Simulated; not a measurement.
# Neighbours in CoO, shell by shell

CoO in the cubic space group F4̄3m, with a = 4.340 Å. The picture shows the structure after relaxing cell and atoms with PBEsol.

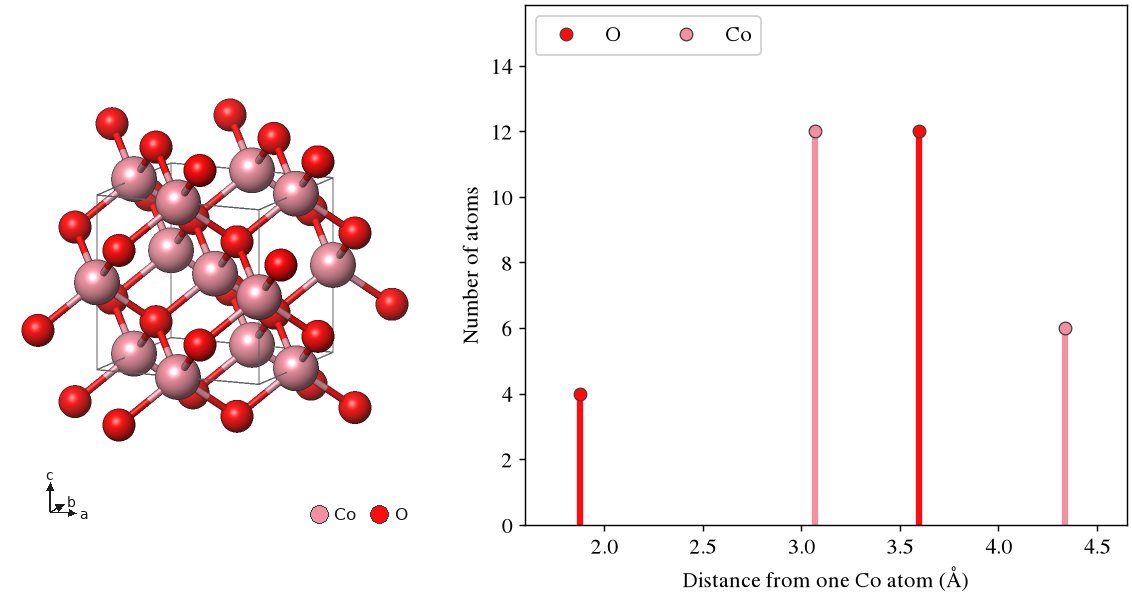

Counting outward from one Co, the atoms come in shells: 4 O at 1.88 Å, 12 Co at 3.07 Å, 12 O at 3.60 Å and 6 Co at 4.34 Å. These are the distances at which a pair distribution function of the crystal peaks. The nearest other Co atoms lie 3.07 Å away, 1.63 times as far as the first shell.

```
distance (Å)  element  atoms
       1.879        O      4
       3.069       Co     12
       3.599        O     12
       4.340       Co      6
```

The structure is taken as given: this run doesn't tell whether it is the form that the compound takes at room conditions.

Measured cost: 2.7 min on 1 thread of Arm Neoverse V2, shared host (cell relaxation, PBEsol, spin-polarised, CoO, 2 atoms, k-mesh 10×10×10, cutoff 420 eV).
